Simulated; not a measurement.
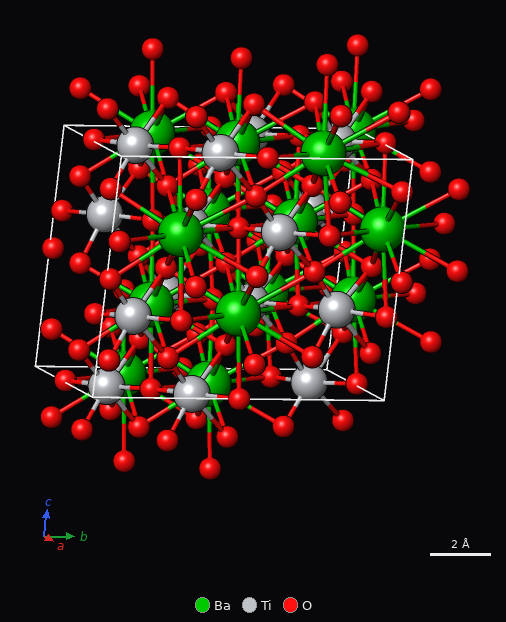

**Figure 1.** The input geometry (ball-and-stick view of the cell of the calculation, seen slightly off an axis; bonded neighbours outside the cell are drawn too). An atom can appear more than once, as a periodic image.

# Run report: BaTiO3, geometry relaxation (part 1 of 3)

The run: geometry relaxation of BaTiO3 (P1, 60 atoms in the cell). Method and program: DFT PBE, scalar-relativistic, plane waves, PAW, no spin polarisation.

The structure derives from a Materials Project entry. It belongs to a series of runs on one base structure; here: the perfect supercell shaken and relaxed.

## The program's output
```
Engine: dft, aarch64-unknown-linux-gnu
Pseudopotentials: kind: paw
Pseudopotential: Ba, paw, valence charge 10, recommended cutoff 420 eV (normal), Ba.paw
Pseudopotential: Ti, paw, valence charge 12, recommended cutoff 420 eV (normal), Ti.paw
Pseudopotential: O, paw, valence charge 6, recommended cutoff 420 eV (normal), O.paw
Functional definition: PBE
  parameter kappa = 0.804
  parameter beta = 0.06672455060314922
  exchange = pbe_x(kappa = kappa, mu = beta*pi^2/3)
  correlation = pbe_c(beta = beta)
Crystal: 60 atoms, lattice volume = 803.408 Å³
Basis set: ecut = 420 eV, 15727 PW (Γ), exchange–correlation on 144×144×144 points (8 copies of the dense FFT grid, shifted against one another)
Bands: 300, of which v1, the nominal top of the filled ones, is band 240 counted from 1 (239 counted from 0)
Symmetry: 1 space group operations
Space group: P1 (ITA 1), of the structure as read, at distance tolerance 9.3e-5 Å
k-points: 8
Non-local potential: Ba, projectors of the file, l = 0: 3, l = 1: 2, l = 2: 2, l = 3: 2
Non-local potential: Ti, projectors of the file, l = 0: 3, l = 1: 2, l = 2: 3, l = 3: 1
Non-local potential: O, projectors of the file, l = 0: 2, l = 1: 2, l = 2: 1
PAW form: soft (Blöchl's): semilocal exchange-correlation on the pseudo side does not see the compensation charge
PAW one-centre angular grid: Ba, 194 points (default); XC on 64 Gauss nodes
PAW one-centre angular grid: Ti, 590 points (default); XC on 64 Gauss nodes
PAW one-centre angular grid: O, 110 points (default); XC on 64 Gauss nodes
Initial density: superposition of atomic densities (neutral atoms: chi_scale 0, normalization atom), corrected by the library's trained network
Initial wavefunctions: pseudopotential atomic-orbital guess
Functional: x = pbe(κ = 0.804, μ = 0.2195149727645171), c = pbe(β = 0.06672455060314922)
SCF iter   1: F=—  HF=-121914.177861 eV  |F-HF|=—  |Δ(HF+E_count)|=         —  Δρ=1.63e-3  dr2=1.89e-2  ethr=1.77e-3  ⟨swp⟩=6.0  Hψ=9910  notcnv=0  defer=42
preconditioner: auto → Resta (q_TF=auto, 2.504 Å⁻¹)  ε∞=5.6  [insulator: Δε(μ)=2.235 eV  Ē_g=11.959 eV  σ=0.020 eV  W_gap=1.00  n_scr=196 (ndim 8)  ℏωp=25.7 eV  f_vac=0.000  D(μ)=0.00/eV (n_scr^D=0)  ε∞_Penn≈5.6]
SCF iter   2: F=—  HF=-121914.173998 eV  |F-HF|=—  |Δ(HF+E_count)|=   3.86e-3  Δρ=7.78e-4  dr2=4.36e-3  ethr=3.93e-6  ⟨swp⟩=2.0  Hψ=4706  notcnv=0  defer=297
SCF iter   3: F=—  HF=-121914.176224 eV  |F-HF|=—  |Δ(HF+E_count)|=   2.23e-3  Δρ=1.63e-4  dr2=4.11e-4  ethr=9.09e-7  ⟨swp⟩=2.0  Hψ=2858  notcnv=0  defer=297
iter 4 did not close the SCF: its close was put off for the readings that it lacked (scf_convergence_deferred on its scf_iter line)
SCF iter   4: F=-121914.176217 eV  HF=-121914.176220 eV  |F-HF|=2.96e-6  |Δ(HF+E_count)|=   3.79e-6  Δρ=5.04e-5  dr2=2.24e-5  ethr=8.57e-8  ⟨swp⟩=2.2  Hψ=3614  notcnv=0  defer=297
iter 5 did not close the SCF: its close was put off for the readings that it lacked (scf_convergence_deferred on its scf_iter line)
SCF iter   5: F=-121914.176223 eV  HF=-121914.176224 eV  |F-HF|=6.19e-7  |Δ(HF+E_count)|=   4.10e-6  Δρ=1.52e-5  dr2=1.56e-6  ethr=4.67e-9  ⟨swp⟩=2.0  Hψ=3991  notcnv=0  defer=324
SCF iter   6: F=-121914.176224 eV  HF=-121914.176224 eV  |F-HF|=9.31e-9  |Δ(HF+E_count)|=   1.01e-7  Δρ=4.47e-6  dr2=1.54e-7  ethr=3.24e-10  ⟨swp⟩=10.1  Hψ=12036  notcnv=0
SCF 1 converged in 6 iterations: F = -121914.176224 eV  dr2 = 1.54e-7
  greatest PAW one-centre occupation: 0.999 electrons in one spin orbital (limit 2), on the Ti atom at site 18 (counted from 0), in its partial waves of l = 0
relax step   1: F+E_penalty+E_count = -121914.17622419 eV  Δ(F+E_penalty+E_count) = +0.000e0 eV  max|allowed force component| = 2.312e0 eV/Å  Δτ_max = 0.0000 Å  (6 SCF iters, dr2 threshold 2.25e-5 eV, accepted)
Initial density: handed on by an earlier stage of this run
Initial wavefunctions: those handed on with the density
iter 1 solved again at ethr=4.99e-4 eV; its pass at ethr=3.10e-3 eV (dr2=2.39e0 eV) is discarded
SCF iter   1: F=—  HF=-121915.506290 eV  |F-HF|=—  |Δ(HF+E_count)|=         —  Δρ=1.21e-2  dr2=2.44e0  ethr=4.99e-4  ⟨swp⟩=1.0  Hψ=8808  notcnv=0  defer=365
preconditioner: auto → Resta (q_TF=auto, 2.504 Å⁻¹)  ε∞=5.6  [insulator: Δε(μ)=2.191 eV  Ē_g=11.985 eV  σ=0.020 eV  W_gap=1.00  n_scr=196 (ndim 8)  ℏωp=25.7 eV  f_vac=0.000  D(μ)=0.00/eV (n_scr^D=0)  ε∞_Penn≈5.6]
SCF iter   2: F=—  HF=-121915.136691 eV  |F-HF|=—  |Δ(HF+E_count)|=   3.70e-1  Δρ=5.40e-3  dr2=6.57e-1  ethr=4.99e-4  ⟨swp⟩=2.0  Hψ=2311  notcnv=0  defer=365
SCF iter   3: F=—  HF=-121915.000236 eV  |F-HF|=—  |Δ(HF+E_count)|=   1.36e-1  Δρ=1.12e-3  dr2=2.06e-2  ethr=1.37e-4  ⟨swp⟩=2.8  Hψ=3879  notcnv=0  defer=427
SCF iter   4: F=—  HF=-121914.997402 eV  |F-HF|=—  |Δ(HF+E_count)|=   2.83e-3  Δρ=4.18e-4  dr2=1.80e-3  ethr=4.30e-6  ⟨swp⟩=2.0  Hψ=3008  notcnv=0  defer=429
SCF iter   5: F=—  HF=-121914.997507 eV  |F-HF|=—  |Δ(HF+E_count)|=   1.06e-4  Δρ=9.21e-5  dr2=7.09e-5  ethr=3.76e-7  ⟨swp⟩=2.0  Hψ=4209  notcnv=0  defer=429
SCF iter   6: F=-121914.997541 eV  HF=-121914.997546 eV  |F-HF|=4.72e-6  |Δ(HF+E_count)|=   3.84e-5  Δρ=4.52e-5  dr2=1.21e-5  ethr=1.48e-8  ⟨swp⟩=12.1  Hψ=11092  notcnv=0
SCF 2 converged in 6 iterations: F = -121914.997541 eV  dr2 = 1.21e-5
relax step   2: F+E_penalty+E_count = -121914.99754107 eV  Δ(F+E_penalty+E_count) = -8.213e-1 eV  max|allowed force component| = 9.237e-1 eV/Å  Δτ_max = 0.1950 Å  (6 SCF iters, dr2 threshold 1.00e-4 eV, accepted)
SCF iter   1: F=—  HF=-121915.918705 eV  |F-HF|=—  |Δ(HF+E_count)|=         —  Δρ=9.17e-3  dr2=1.66e0  ethr=2.72e-3  ⟨swp⟩=4.0  Hψ=5371  notcnv=0  defer=60
preconditioner: auto → Resta (q_TF=auto, 2.504 Å⁻¹)  ε∞=5.6  [insulator: Δε(μ)=2.344 eV  Ē_g=11.990 eV  σ=0.020 eV  W_gap=1.00  n_scr=196 (ndim 8)  ℏωp=25.7 eV  f_vac=0.000  D(μ)=0.00/eV (n_scr^D=0)  ε∞_Penn≈5.6]
SCF iter   2: F=—  HF=-121915.668262 eV  |F-HF|=—  |Δ(HF+E_count)|=   2.50e-1  Δρ=4.28e-3  dr2=4.94e-1  ethr=3.47e-4  ⟨swp⟩=2.0  Hψ=2791  notcnv=0  defer=435
SCF iter   3: F=—  HF=-121915.558118 eV  |F-HF|=—  |Δ(HF+E_count)|=   1.10e-1  Δρ=9.51e-4  dr2=1.77e-2  ethr=1.03e-4  ⟨swp⟩=3.5  Hψ=3181  notcnv=0  defer=439
SCF iter   4: F=—  HF=-121915.555155 eV  |F-HF|=—  |Δ(HF+E_count)|=   2.96e-3  Δρ=3.88e-4  dr2=1.31e-3  ethr=3.68e-6  ⟨swp⟩=2.1  Hψ=3140  notcnv=0  defer=439
SCF iter   5: F=—  HF=-121915.555264 eV  |F-HF|=—  |Δ(HF+E_count)|=   1.09e-4  Δρ=9.38e-5  dr2=6.37e-5  ethr=2.73e-7  ⟨swp⟩=2.0  Hψ=3881  notcnv=0  defer=439
SCF iter   6: F=-121915.555282 eV  HF=-121915.555282 eV  |F-HF|=3.09e-7  |Δ(HF+E_count)|=   1.82e-5  Δρ=3.68e-5  dr2=8.21e-6  ethr=1.11e-8  ⟨swp⟩=12.6  Hψ=11991  notcnv=0
SCF 3 converged in 6 iterations: F = -121915.555282 eV  dr2 = 8.21e-6
  greatest PAW one-centre occupation: 0.999 electrons in one spin orbital (limit 2), on the Ti atom at site 22 (counted from 0), in its partial waves of l = 0
relax step   3: F+E_penalty+E_count = -121915.55528205 eV  Δ(F+E_penalty+E_count) = -5.577e-1 eV  max|allowed force component| = 6.271e-2 eV/Å  Δτ_max = 0.1318 Å  (6 SCF iters, dr2 threshold 5.33e-5 eV, accepted)
SCF iter   1: F=—  HF=-121915.564037 eV  |F-HF|=—  |Δ(HF+E_count)|=         —  Δρ=1.23e-3  dr2=1.38e-2  ethr=6.78e-5  ⟨swp⟩=2.0  Hψ=3730  notcnv=0  defer=438
preconditioner: auto → Resta (q_TF=auto, 2.504 Å⁻¹)  ε∞=5.6  [insulator: Δε(μ)=2.411 eV  Ē_g=11.991 eV  σ=0.020 eV  W_gap=1.00  n_scr=196 (ndim 8)  ℏωp=25.7 eV  f_vac=0.000  D(μ)=0.00/eV (n_scr^D=0)  ε∞_Penn≈5.6]
SCF iter   2: F=—  HF=-121915.561696 eV  |F-HF|=—  |Δ(HF+E_count)|=   2.34e-3  Δρ=6.42e-4  dr2=4.35e-3  ethr=2.87e-6  ⟨swp⟩=1.0  Hψ=2760  notcnv=0  defer=438
SCF iter   3: F=—  HF=-121915.560676 eV  |F-HF|=—  |Δ(HF+E_count)|=   1.02e-3  Δρ=9.05e-5  dr2=9.47e-5  ethr=9.06e-7  ⟨swp⟩=2.0  Hψ=3450  notcnv=0  defer=438
SCF iter   4: F=—  HF=-121915.560488 eV  |F-HF|=—  |Δ(HF+E_count)|=   1.89e-4  Δρ=3.33e-5  dr2=1.02e-5  ethr=1.97e-8  ⟨swp⟩=2.0  Hψ=2788  notcnv=0  defer=438
SCF iter   5: F=—  HF=-121915.560488 eV  |F-HF|=—  |Δ(HF+E_count)|=   7.06e-7  Δρ=8.27e-6  dr2=6.05e-7  ethr=2.13e-9  ⟨swp⟩=2.0  Hψ=3882  notcnv=0  defer=438
SCF iter   6: F=-121915.560489 eV  HF=-121915.560489 eV  |F-HF|=1.27e-8  |Δ(HF+E_count)|=   1.40e-7  Δρ=3.07e-6  dr2=5.67e-8  ethr=2.08e-11  ⟨swp⟩=12.0  Hψ=11851  notcnv=0
SCF 4 converged in 6 iterations: F = -121915.560489 eV  dr2 = 5.67e-8
  greatest PAW one-centre occupation: 0.999 electrons in one spin orbital (limit 2), on the Ti atom at site 19 (counted from 0), in its partial waves of l = 0
relax step   4: F+E_penalty+E_count = -121915.56048855 eV  Δ(F+E_penalty+E_count) = -5.207e-3 eV  max|allowed force component| = 1.584e-2 eV/Å  Δτ_max = 0.0158 Å  (6 SCF iters, accepted)
```

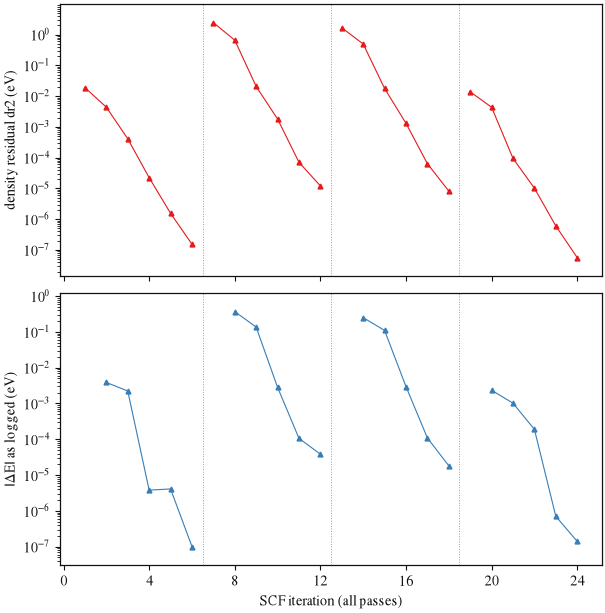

**Figure 2.** Convergence of the self-consistent field: density residual dr2 and size of the energy change against the SCF iteration. The dotted lines part the SCF passes of the relaxation: geometry steps, rejected trials and re-solves on a re-selected basis. The passes take 6, 6, 6 and 6 iterations.

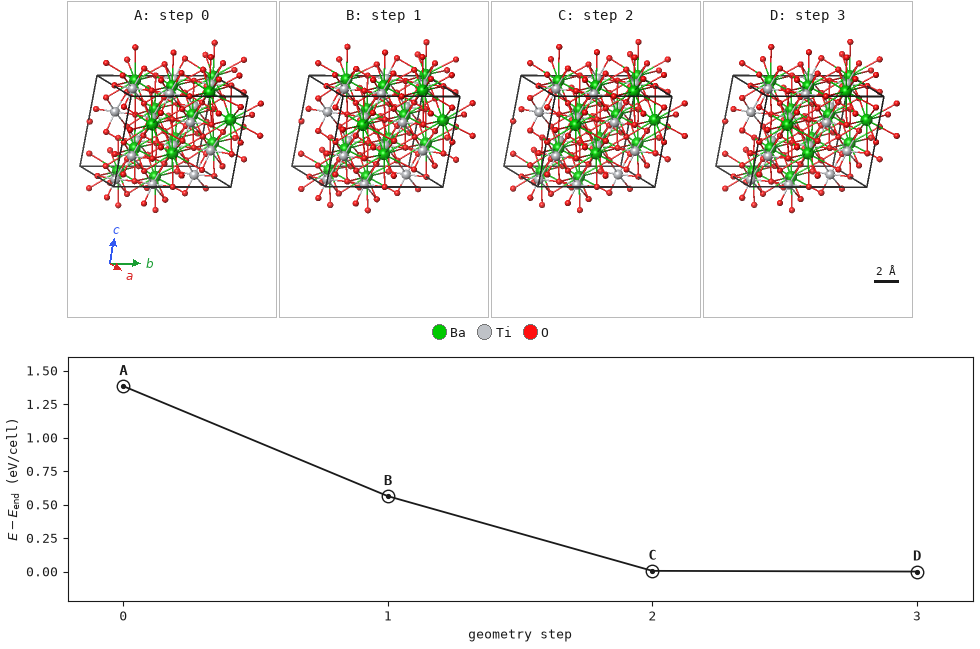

**Figure 3.** Frames of the relaxation (ball-and-stick view of the cell of the calculation, with bonded neighbours outside it, seen slightly off an axis) above the curves, on which the letters mark them (the first geometry is step 0 here and step 1 in the log).

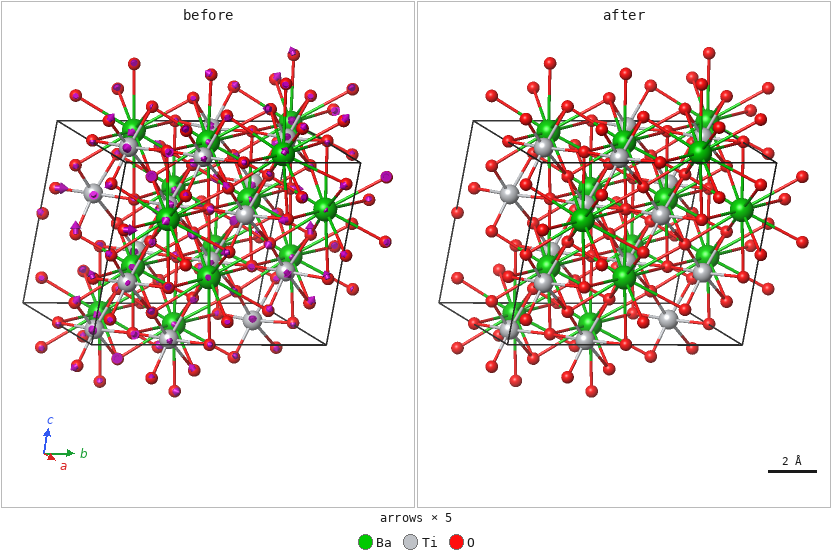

**Figure 4.** Before (left) and after (right) the relaxation, at one scale (ball-and-stick view of the cell of the calculation, with bonded neighbours outside it, seen slightly off an axis). The pink arrows give the displacements, magnified 5 times. The energy falls by 1.384 eV per cell of the calculation in 3 geometry steps. Largest force component: 2.3 eV/Å at the start, 0.016 eV/Å at the end. The largest moves, 0.12 Å, are those of O30 and O52. Largest moves by element: O 0.12 Å, Ti 0.09 Å, Ba 0.09 Å. The cell doesn't change. Among the contacts that change: Ba6–O37 2.782 → 2.925 Å, Ti18–O52 2.183 → 2.041 Å, Ba6–O52 2.896 → 2.774 Å, Ba1–O28 3.027 → 2.906 Å. Among the angles that change: Ti18–O30–Ti20 164.3° → 171.9°, O37–Ti19–O43 178.7° → 171.9°, O30–Ti20–O32 165.2° → 171.9°. The space group (tolerance 0.01 Å) goes from P1 (No. 1) to Cm (No. 8). (Atoms are counted from 1 in the order of the input.)

```
SCF converged after 6 iterations
Free energy (F): -121915.560489 eV
Harris-Foulkes:  -121915.560489 eV  (|F-HF|=1.27e-8)
Internal energy: -121915.560489 eV  (E = F + TS)
E sigma→0 (E₀):  -121915.560489 eV
Fermi energy:    10.909222 eV
--- Per-component energies (eV) ---
  E_band       = -1956.538218
  E_kinetic    = 11624.567038
  E_local      = -26219.875589  (includes V_loc(G=0)·N_el)
  E_nonlocal   = 2446.780528
  E_hartree    = 10223.876647
  E_xc         = -5890.262669
  E_vxc        = -6543.136603  (∫ρ·V_xc dr)
  E_paw        = -80936.958687  (= ΣΔE_a)
  E_vpaw       = -3712.702424  (= ΣTr[D̂ρ^β])
  E_aug_tail   = 0.088943  (compensation charges beyond the density's cutoff)
  E_ewald      = -33163.776699
  E_smearing   = -0.000000  (= −TS)
  E_closure    = 0.000000  (closes the sum)
  Σ components = -121915.560489   (vs F -121915.560489, Δ=0.00e0)
```

The PBE relaxation behind this (60 atoms in its input) took 3 min of wall time on 8 threads of Arm Neoverse N1, with a peak memory of 8.3 GiB. Launch command: `dft run input.yaml --threads 8 --pin off --max-ram 16384MiB --backend cpu --events-out ev --progress --plain --runs-dir out`. The host was shared, so the time is rough. The program was a development build.
